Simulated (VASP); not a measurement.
# TiTe2 with r2SCAN: from relaxation to properties

How well does r2SCAN reproduce what experiment finds for TiTe2? The cell is relaxed first, and properties follow on it. The steps: first try, relaxing cell and atoms (r2SCAN), second relaxation, single point with fields (r2SCAN), band structure (r2SCAN), density of states (r2SCAN), zone-centre phonons (r2SCAN), volume scan with r2SCAN and fit for r2SCAN. The start is a cell from a database of measured crystal structures.

Method: r2SCAN, no spin polarisation; plane waves and PAW (Ti_sv, Te), in VASP 6.6.1.

The experiments to compare with:

“Switching of the topologically trivial and non-trivial quantum phase transitions in compressed 1T-TiTe2: Experiments and Theory” (2017, arxiv:1709.00815) quotes from earlier work for TiTe2, 1T, CdI2-type trigonal (single crystal): Raman mode (Eg, earlier experiment (Ref. 34)) 102 cm⁻¹ [literature value quoted from Ref. 34, single crystal]; Raman mode (A1g, earlier experiment (Ref. 34)) 145 cm⁻¹ [literature value quoted from Ref. 34, single crystal].

Most raw output is cut from this account.

### Step 1. The starting structure

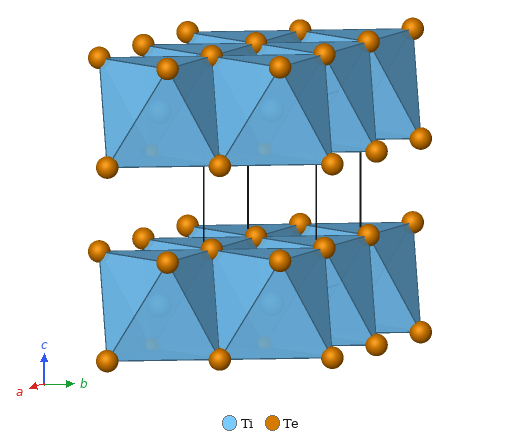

Start, viewed slightly off an axis; titanium blue, tellurium orange. 2×1×1 cells are drawn. Some periodic images of atoms are drawn too.

Structure file:

```xyz
3
Lattice="3.7770 0.0000 0.0000 -1.8885 3.2710 0.0000 0.0000 0.0000 6.4980" Properties=species:S:1:pos:R:3 pbc="T T T"
Ti    0.0000    0.0000    0.0000
Te    1.8885    1.0903    1.7077
Te    0.0000    2.1807    4.7903
```

### Step 2. First try

This run is made with a changed input; what comes of it follows.

INCAR

```
SYSTEM = TiTe2
PREC = Accurate
ENCUT = 400
EDIFF = 1E-06
NELM = 87
ISMEAR = 0
SIGMA = 0.05
LREAL = .FALSE.
ALGO = Normal
METAGGA = R2SCAN
LASPH = .TRUE.
NBANDS = 18
LORBIT = 11
LWAVE = .FALSE.
LCHARG = .FALSE.
KPAR = 2
IBRION = 2
NSW = 1
ISIF = 3
EDIFFG = -0.01
```

POSCAR

```
TiTe2
1.0
    3.7770000000      0.0000000000      0.0000000000
   -1.8885000000      3.2709779501      0.0000000000
    0.0000000000      0.0000000000      6.4980000000
Ti Te
1 2
Direct
    0.0000000000      0.0000000000      0.0000000000
    0.6666666667      0.3333333333      0.2628000000
    0.3333333333      0.6666666667      0.7372000000
```

KPOINTS

```
Automatic mesh
0
Gamma
6 6 3
0 0 0
```

PAW data sets: Ti_sv and Te (PBE family, release 64).

On the command line:

```sh
> mpirun -np 2 vasp_std
```

Wall time 34 s (2 MPI ranks of Intel Xeon Platinum 8488C (Sapphire Rapids), shared host); peak memory 0.35 GiB.

The relaxation used up its NSW steps before forces and stress met EDIFFG.

The fault in the input: too few ionic steps (NSW = "1"). Raise NSW.

### Step 3. Relaxing cell and atoms (r2SCAN)

The start need not lie at this functional's minimum. ISIF = 3 frees volume, shape and positions, and EDIFFG sets the threshold on forces and stress at which the search stops.

INCAR, as its differences from that of step 2:

```diff
@@ -4,3 +4,3 @@
 EDIFF = 1E-06
-NELM = 87
+NELM = 100
 ISMEAR = 0
@@ -17,3 +17,3 @@
 IBRION = 2
-NSW = 1
+NSW = 60
 ISIF = 3
```

POSCAR is that of step 2.

KPOINTS is that of step 2.

On the command line:

```sh
> mpirun -np 2 vasp_std
```

The job ended after 7 min (2 MPI ranks; peak memory 0.37 GiB; 14 min of CPU time).

This run has no spin polarisation, although Ti can carry a moment. The k-mesh is coarse for a metal. The bonds form layers, held to each other by dispersion, which r2SCAN holds only at short range, so the spacing between them may come out too wide. The PAW data sets were made with PBE, which is usual practice but a small mismatch for other functionals. The run keeps the 12 symmetry operations of its start, so it cannot find a distortion of lower symmetry.

The steps of the relaxation (22 of 24):

```tsv
step	energy less that of the first step (eV)	largest force (eV/Å)	pressure (GPa)	volume (Å³)
1	0.0000	0.2185	0.84	80.28
2	-0.0096	0.2467	-0.06	81.93
3	-0.0105	0.2609	-0.53	82.76
4	-0.0164	0.0872	-0.10	82.93
5	-0.0169	0.0145	0.11	83.00
6	-0.0200	0.0109	0.15	83.27
8	-0.0254	0.0056	0.36	84.37
9	-0.0244	0.1392	-0.63	86.05
10	-0.0260	0.0554	-0.03	85.00
11	-0.0264	0.0175	-0.01	85.25
12	-0.0264	0.0032	-0.01	85.34
13	-0.0264	0.0075	-0.02	85.31
14	-0.0264	0.0104	-0.03	85.29
15	-0.0265	0.0062	0.08	85.22
16	-0.0265	0.0026	0.06	85.24
17	-0.0265	0.0007	0.06	85.27
19	-0.0265	0.0202	0.03	85.58
20	-0.0266	0.0123	0.03	85.47
21	-0.0266	0.0123	0.02	85.59
22	-0.0266	0.0128	-0.10	85.93
23	-0.0266	0.0127	-0.06	85.80
24	-0.0266	0.0029	-0.03	85.82
```

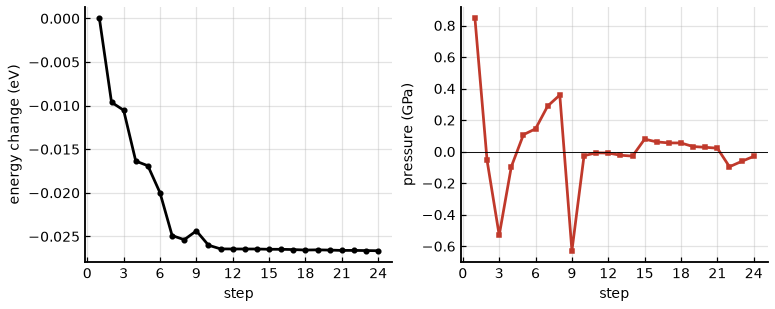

Energy and pressure along the relaxation.

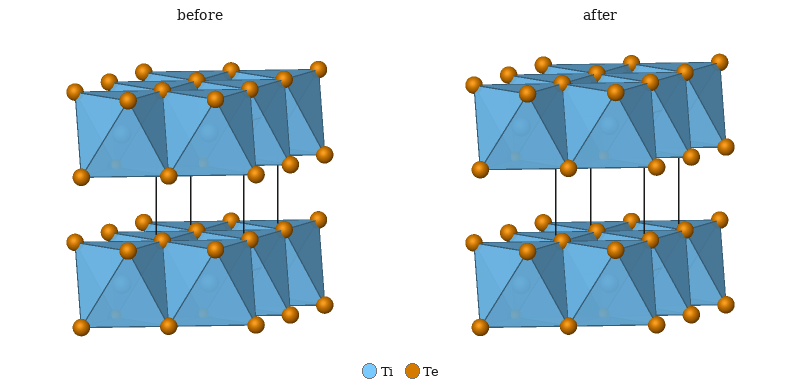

Before and after, at one scale.

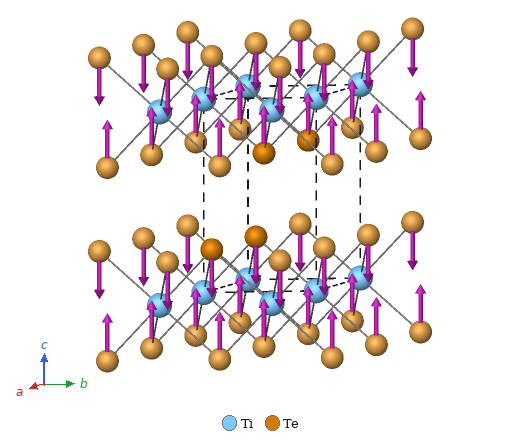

Displacements in the relaxation, exaggerated, measured against the changing cell; the longest in the cell stands for 0.10 Å. 2×1×1 cells are drawn. Some periodic images of atoms are drawn too.

```tsv
conventional cell, symmetrised	before	after	change
a (Å)	3.777	3.812	+0.9 %
b (Å)	3.777	3.812	+0.9 %
c (Å)	6.498	6.820	+5.0 %
volume (Å³/atom)	26.76	28.61	+6.9 %
```

The atoms that moved most (Å, as changes of fractional coordinates times the final cell):

```tsv
atom	dx	dy	dz	length
Te3	0.000	0.000	0.099	0.099
Te2	0.000	0.000	-0.099	0.099
```

Final coordinates:

```xyz
3
Lattice="3.8118 0.0000 0.0000 -1.9059 3.3011 0.0000 0.0000 0.0000 6.8201" Properties=species:S:1:pos:R:3 pbc="T T T"
Ti    0.0000    0.0000    0.0000
Te    1.9059    1.1004    1.6932
Te    0.0000    2.2008    5.1269
```

This step gave:

```
electrons                       : 24
bands                           : 18
irreducible k-points            : 17
symmetry operations             : 12
free energy (TOTEN)             : -66.2707 eV
energy at zero smearing         : -66.2695 eV
Fermi energy                    : 5.980 eV
pressure                        : -0.02946 GPa
metallic                        : yes
SCF cycles over all ionic steps : 186
```

It ends with a largest force of 0.003 eV/Å and a pressure of -0.03 GPa. The volume lies +6.9 % from that of the database's start.

### Step 4. Second relaxation

A relaxation keeps the plane waves of the cell it began with, so it is repeated from the new cell, on a basis made for it.

INCAR is that of step 3.

POSCAR

```
TiTe2
1.0
    3.8118123807      0.0000000000      0.0000000000
   -1.9059061904      3.3011263562      0.0000000000
    0.0000000000      0.0000000000      6.8200808779
Ti Te
1 2
Direct
    0.0000000000      0.0000000000      0.0000000000
    0.6666666667      0.3333333333      0.2482701245
    0.3333333333      0.6666666667      0.7517298755
```

KPOINTS is that of step 3.

On the command line:

```sh
> mpirun -np 2 vasp_std
```

Run time: 35 s. Hardware: 2 MPI ranks; peak memory 0.38 GiB; 68 s of CPU time.

Little changed from the start: no atom moved by 0.005 Å and no cell edge by 0.1 %.

This step gave:

```yaml
free_energy_toten: -66.2759 eV
energy_at_zero_smearing: -66.2747 eV
pressure: -0.05269 GPa
scf_cycles_over_all_ionic_steps: 16
```

It ends with a largest force of 0.006 eV/Å and a pressure of -0.05 GPa. The volume moved by under 0.01 %: the run met its threshold at the first step.

### Step 5. Single point with fields (r2SCAN)

The relaxed cell gets a fresh self-consistent run, on a basis set for its own volume, to fix the density and to check the remaining stress.

INCAR, as its differences from that of step 4:

```diff
@@ -14,7 +14,5 @@
 LWAVE = .FALSE.
-LCHARG = .FALSE.
-KPAR = 2
-IBRION = 2
-NSW = 60
-ISIF = 3
-EDIFFG = -0.01
+LCHARG = .TRUE.
+ISIF = 2
+LELF = .TRUE.
+LVHAR = .TRUE.
```

POSCAR is that of step 4.

KPOINTS is that of step 4.

On the command line:

```sh
> mpirun -np 2 vasp_std
```

Wall time 34 s (2 MPI ranks); peak memory 0.32 GiB; 65 s of CPU time.

Numbers from this step:

```yaml
scf_cycles: 16
```

Valence electrons inside each PAW sphere by angular momentum. Sphere charges, by row:

```tsv
atom	s (e)	p (e)	d (e)	tot (e)
Ti1	2.163	6.129	1.797	10.09
Te2	1.386	2.055	0.035	3.475
Te3	1.386	2.055	0.035	3.475
```

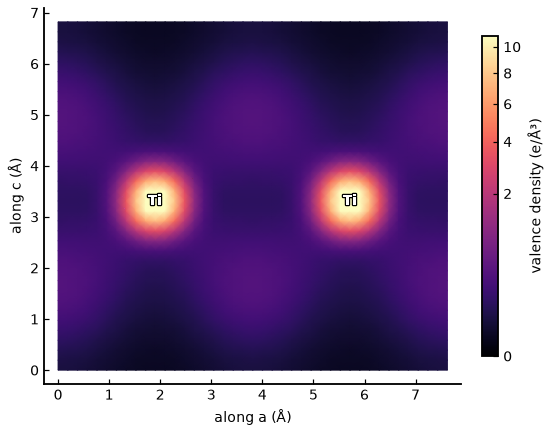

Valence density in the ac plane at fractional y = 0.000, with atoms of Ti within 0.2 Å of it. It is the smooth field of the valence electrons, not physical close to the nuclei. The map starts off the cell's origin, so that atoms lie inside it. The colour scale is stretched toward low values.

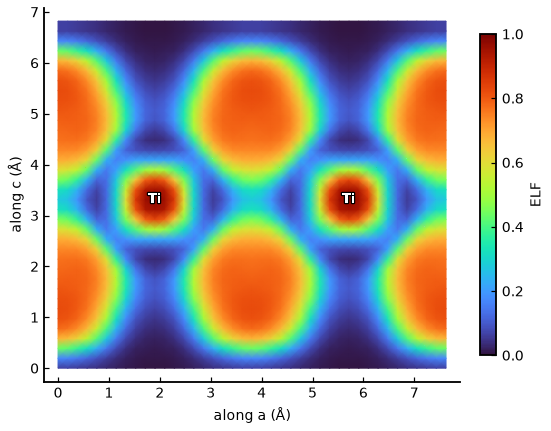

ELF in the ac plane at fractional y = 0.000, with atoms of Ti within 0.2 Å of it. It is the smooth field of the valence electrons, not physical close to the nuclei. The map starts off the cell's origin, so that atoms lie inside it.

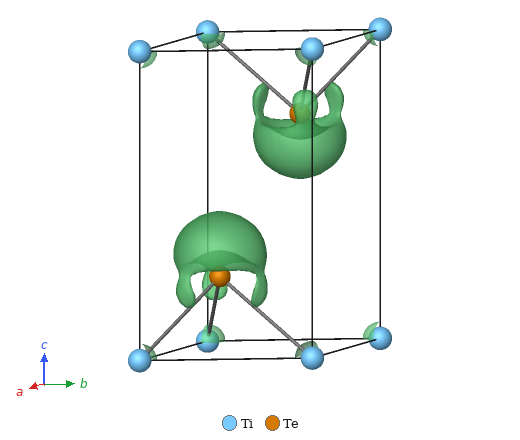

Surface of ELF = 0.85. Bonds to atoms that aren't drawn are left out.

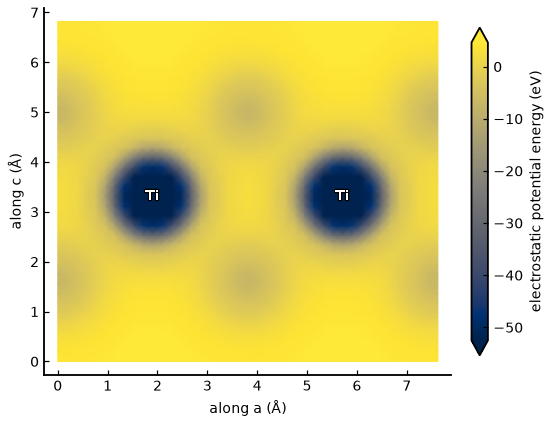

Electrostatic potential energy in the ac plane at fractional y = 0.000, with atoms of Ti within 0.2 Å of it. With pseudopotentials it is smooth inside the atoms' cores, unlike the true potential. The map starts off the cell's origin, so that atoms lie inside it.

In this run the pressure is -0.05 GPa, small enough to go on.

### Step 6. Band structure (r2SCAN)

The mesh alone shows little of the dispersion and can miss band extrema, so KPOINTS_OPT adds a path through the symmetry points after the self-consistent cycle.

INCAR, as its differences from that of step 5:

```diff
@@ -11,8 +11,6 @@
 LASPH = .TRUE.
-NBANDS = 18
+NBANDS = 25
 LORBIT = 11
 LWAVE = .FALSE.
-LCHARG = .TRUE.
-ISIF = 2
-LELF = .TRUE.
-LVHAR = .TRUE.
+LCHARG = .FALSE.
+KPAR = 2
```

POSCAR is that of step 5.

KPOINTS is that of step 5.

KPOINTS_OPT

```
Line mode
16
Line-mode
Reciprocal
  0.00000000   0.00000000   0.00000000 GAMMA
  0.50000000   0.00000000   0.00000000 M

  0.50000000   0.00000000   0.00000000 M
  0.33333333   0.33333333   0.00000000 K

  0.33333333   0.33333333   0.00000000 K
  0.00000000   0.00000000   0.00000000 GAMMA

  0.00000000   0.00000000   0.00000000 GAMMA
  0.00000000   0.00000000   0.50000000 A

  0.00000000   0.00000000   0.50000000 A
  0.50000000   0.00000000   0.50000000 L

  0.50000000   0.00000000   0.50000000 L
  0.33333333   0.33333333   0.50000000 H

  0.33333333   0.33333333   0.50000000 H
  0.00000000   0.00000000   0.50000000 A

  0.50000000   0.00000000   0.50000000 L
  0.50000000   0.00000000   0.00000000 M

  0.33333333   0.33333333   0.00000000 K
  0.33333333   0.33333333   0.50000000 H
```

On the command line:

```sh
> mpirun -np 2 vasp_std
```

Run time: 2.9 min. Hardware: 2 MPI ranks; peak memory 0.39 GiB; 5.7 min of CPU time.

Spin-orbit coupling is off here; with elements this heavy it splits and shifts levels by tenths of an eV or more.

This step gave:

* SCF cycles: 17
* bands: 25
* pressure: -0.01439 GPa

Electronic bands along the path, in eV, zero at the Fermi level; # counts the bands kept:

```tsv
point	#3	#4	#5	#6	#7	#8	#9	#10
Γ	-1.94	0.03	0.39	0.39	0.51	0.89	0.89	3.20
M	-2.58	-2.48	-2.06	-1.19	0.10	1.16	1.53	2.55
K	-3.77	-2.63	-2.38	-2.38	1.05	1.41	1.41	2.08
Γ	-1.94	0.03	0.39	0.39	0.51	0.89	0.89	3.20
A	-1.91	-1.91	0.39	0.39	0.72	0.72	1.06	3.44
L	-2.54	-2.20	-1.34	-0.91	-0.13	1.16	1.51	2.77
H	-3.95	-3.13	-1.97	-1.97	1.05	1.13	1.13	2.76
A	-1.91	-1.91	0.39	0.39	0.72	0.72	1.06	3.44
jump to L	-2.54	-2.20	-1.34	-0.91	-0.13	1.16	1.51	2.77
M	-2.58	-2.48	-2.06	-1.19	0.10	1.16	1.53	2.55
jump to K	-3.77	-2.63	-2.38	-2.38	1.05	1.41	1.41	2.08
H	-3.95	-3.13	-1.97	-1.97	1.05	1.13	1.13	2.76
```

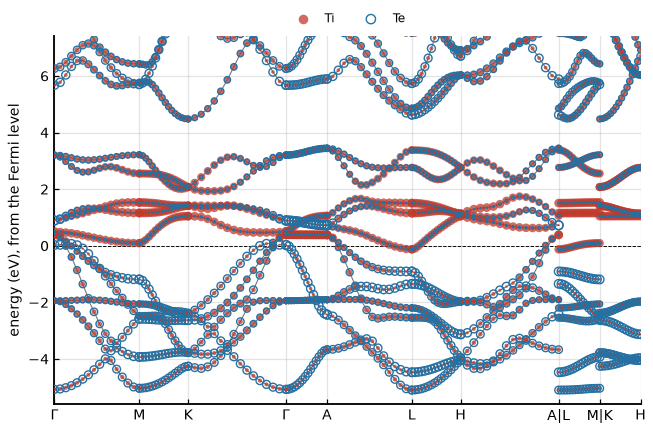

Electronic bands along the path; dots are coloured as in the legend, and their area grows with the weight.

There is no gap at this level.

### Step 7. Density of states (r2SCAN)

Here the states are counted by energy and projected on the atoms. The mesh is finer than in the run before.

INCAR, as its differences from that of step 6:

```diff
@@ -5,3 +5,3 @@
 NELM = 100
-ISMEAR = 0
+ISMEAR = -5
 SIGMA = 0.05
@@ -16 +16,2 @@
 KPAR = 2
+NEDOS = 2001
```

POSCAR is that of step 6.

KPOINTS

```
Automatic mesh
0
Gamma
9 9 4
0 0 0
```

On the command line:

```sh
> mpirun -np 2 vasp_std
```

Run time: 96 s. Hardware: 2 MPI ranks; peak memory 0.43 GiB.

With tetrahedra the forces and stress of a metal are not exact derivatives of the energy.

This step gave:

```
SCF cycles             : 18
irreducible k-points   : 43
free energy (TOTEN)    : -66.2872 eV
Fermi energy           : 6.060 eV
pressure               : -0.001318 GPa
DOS at the Fermi level : 1.030 states/eV/cell
```

The density of states has structure finer than the step of the table below, so its rows give means over 1 eV, whole bins alone (the curve runs from -12.0 to 4.32 eV). Peaks (eV: height): total -10.9: 6.33, -2.0: 5.97, 1.1: 13.1, 1.4: 8.55; Ti d 0.5: 3.09, 1.1: 9.49, 1.4: 6.46, 2.9: 2.71; Te p -4.1: 1.47, -2.7: 1.38, -2.0: 1.93, 1.1: 1.10; Te s -10.9: 4.37; Ti p -4.1: 0.0885, -2.7: 0.073, -1.6: 0.0713, 1.2: 0.0553.

States under -12.0 eV and over 4.3 eV are left out. Table of density of states by energy, zero at the Fermi level; means over each step; values in states/eV/cell:

```tsv
energy (eV)	total	Ti d	Te p	Te s	Ti p	Ti s
-11	2.92	0.0429	0.0136	1.97	0.0263	0.00809
-10	0	0	0	0	0	0
-9	0	0	0	0	0	0
-8	0	0	0	0	0	0
-7	0	0	0	0	0	0
-6	0	0	0	0	0	0
-5	0.820	0.0401	0.254	0.0113	0.00428	0.0401
-4	2.62	0.159	0.845	0.0583	0.0463	0.0591
-3	2.59	0.371	0.865	0.0295	0.0430	0.0220
-2	3.96	0.829	1.38	0.0425	0.0554	0.0164
-1	1.71	0.265	0.658	0.0162	0.0385	0.00368
0	1.56	0.925	0.165	0.0101	0.00720	0.00748
1	4.49	3.17	0.405	0.0129	0.0201	0.0196
2	1.84	1.09	0.243	0.0277	0.00684	0.00726
3	2.41	1.29	0.492	0.0300	0.00666	0.00805
```

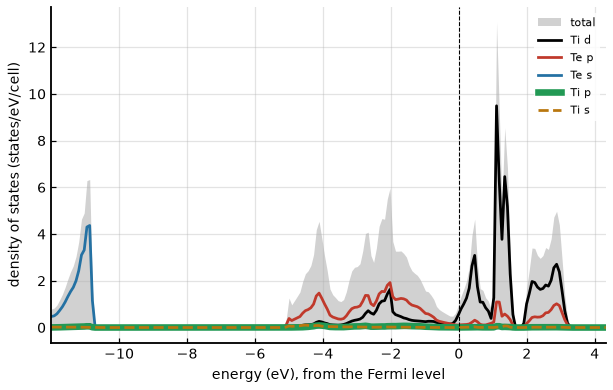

Density of states against energy.

The finer mesh and the other smearing move the Fermi level by +0.08 eV from the 6×6×3 run, one measure of the sampling error in the zero of the bands above. Of the states within 0.3 eV of the Fermi level, the largest shares in the PAW spheres are Ti d 56 % and Te p 12 %. The rest lies in smaller channels or between the spheres.

### Step 8. Zone-centre phonons (r2SCAN)

Zone-centre modes test whether the atoms sit at a minimum within this cell. IBRION = 6 takes the force constants from differences of forces between displaced cells, so the forces must be tight.

INCAR

```
SYSTEM = TiTe2
PREC = Accurate
ENCUT = 400
EDIFF = 1E-08
NELM = 100
ISMEAR = 1
SIGMA = 0.2
LREAL = .FALSE.
ALGO = Normal
METAGGA = R2SCAN
LASPH = .TRUE.
NBANDS = 18
LORBIT = 11
LWAVE = .FALSE.
LCHARG = .FALSE.
KPAR = 2
IBRION = 6
NFREE = 2
POTIM = 0.015
ISIF = 2
NSW = 1
```

POSCAR is that of step 7.

KPOINTS

```
Automatic mesh
0
Gamma
12 12 6
0 0 0
```

On the command line:

```sh
> mpirun -np 2 vasp_std
```

Elapsed: 28 min, on 2 MPI ranks; peak memory 1.6 GiB; 56 min of CPU time.

The last energy, forces, stress and levels in OUTCAR belong to the last displaced cell, not to the cell of POSCAR.

This step gave:

```
bands                     : 18
irreducible k-points      : 100
pressure of the cell      : -0.08152 GPa
largest force of the cell : 0.004899 eV/Å
```

Modes at Γ, with each element's share of the kinetic energy:

```tsv
mode	frequency (cm⁻¹)	symmetry	Ti %	Te %
1	-1.0	acoustic	16	84
2	-0.5	acoustic	16	84
3	-0.5	acoustic	16	84
4	100.4	Eg	0	100
5	100.4	Eg	0	100
6	141.5	A1g	0	100
7	160.0	Eu	84	16
8	160.0	Eu	84	16
9	264.4	A2u	84	16
```

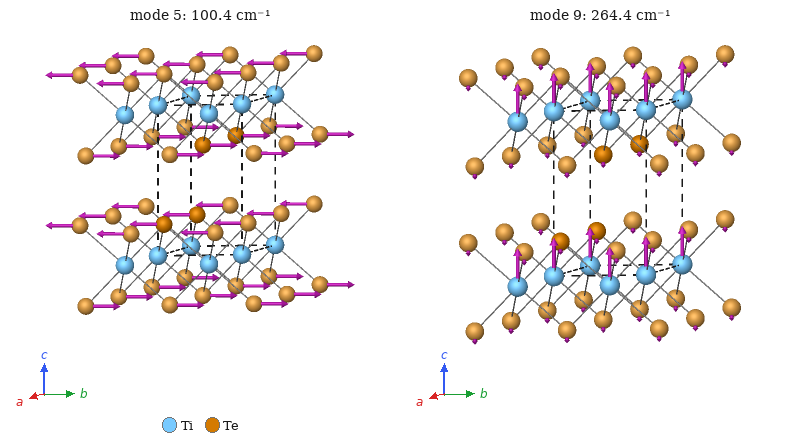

Displacement patterns of modes 5 and 9 at Γ; arrows are exaggerated. 2×1×1 cells are drawn. Some periodic images of atoms are drawn too.

The three acoustic modes lie within 1.0 cm⁻¹ of zero, and all others are real. By the characters of their eigenvectors the optical modes sort into (cm⁻¹) Raman active: Eg 100, A1g 141; infrared active: Eu 160, A2u 264. With a centre of inversion no mode is active in both.

### Step 9. Volume scan with r2SCAN

An equation of state needs energies on both sides of the minimum, all on one mesh and cutoff.

INCAR

```
SYSTEM = TiTe2
PREC = Accurate
ENCUT = 400
EDIFF = 1E-06
NELM = 100
ISMEAR = 0
SIGMA = 0.05
LREAL = .FALSE.
ALGO = Normal
METAGGA = R2SCAN
LASPH = .TRUE.
NBANDS = 18
LORBIT = 11
LWAVE = .FALSE.
LCHARG = .FALSE.
KPAR = 2
ISIF = 2
```

POSCAR

```
TiTe2
1.0
    3.7339984572      0.0000000000      0.0000000000
   -1.8669992286      3.2337375216      0.0000000000
    0.0000000000      0.0000000000      6.6808564883
Ti Te
1 2
Direct
    0.0000000000      0.0000000000      0.0000000000
    0.6666666667      0.3333333333      0.2482701245
    0.3333333333      0.6666666667      0.7517298755
```

KPOINTS

```
Automatic mesh
0
Gamma
6 6 3
0 0 0
```

On the command line:

```sh
> mpirun -np 2 vasp_std
```

Run time: 24 s. Hardware: 2 MPI ranks; peak memory 0.32 GiB; 46 s of CPU time.

The scan keeps the cell's shape and the fractional positions fixed.

This step gave:

| Item | Value |
| --- | --- |
| SCF cycles | 16 |
| irreducible k-points | 17 |
| free energy (TOTEN) | -66.2078 eV |
| energy at zero smearing | -66.2061 eV |
| Fermi energy | 6.687 eV |
| pressure | 4.092 GPa |

Force by atom:

```tsv
atom	x (eV/Å)	y (eV/Å)	z (eV/Å)	size
Ti1	0.000	0.000	0.000	0.000
Te2	0.000	0.000	0.587	0.587
Te3	0.000	0.000	-0.587	0.587
```

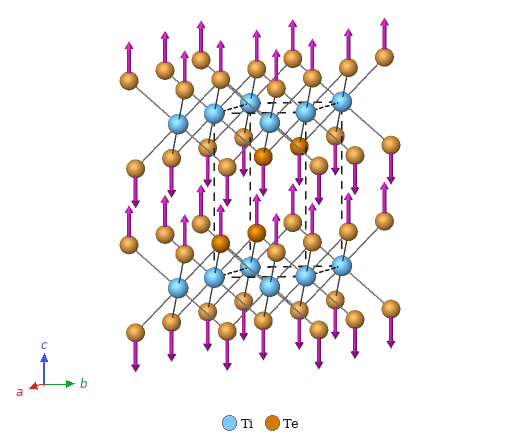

Force as arrows, the longest 0.587 eV/Å. 2×1×1 cells are drawn. Some periodic images of atoms are drawn too.

The pressure here is 4.09 GPa.

[end of part 1 of 2]

[Lines on the potential files, build, host, timing and source positions are cut from VASP's logs without a mark.]

[Logs are printed without paths, hosts, clocks, repeated set-up lines and the standing remarks that a program may print on its own settings, such as how far it seeks lower states.]

[Hosts, paths, dates, database ids (printed as entryN), source tags and the programs' standing remarks are cut or masked in the printed files.]

[A measured line is paired with the nearest computed mode of its activity, which favours agreement.]

[In band tables of VASP the shares of atoms and orbitals are scaled to a sum of 1 inside the atoms' spheres.]
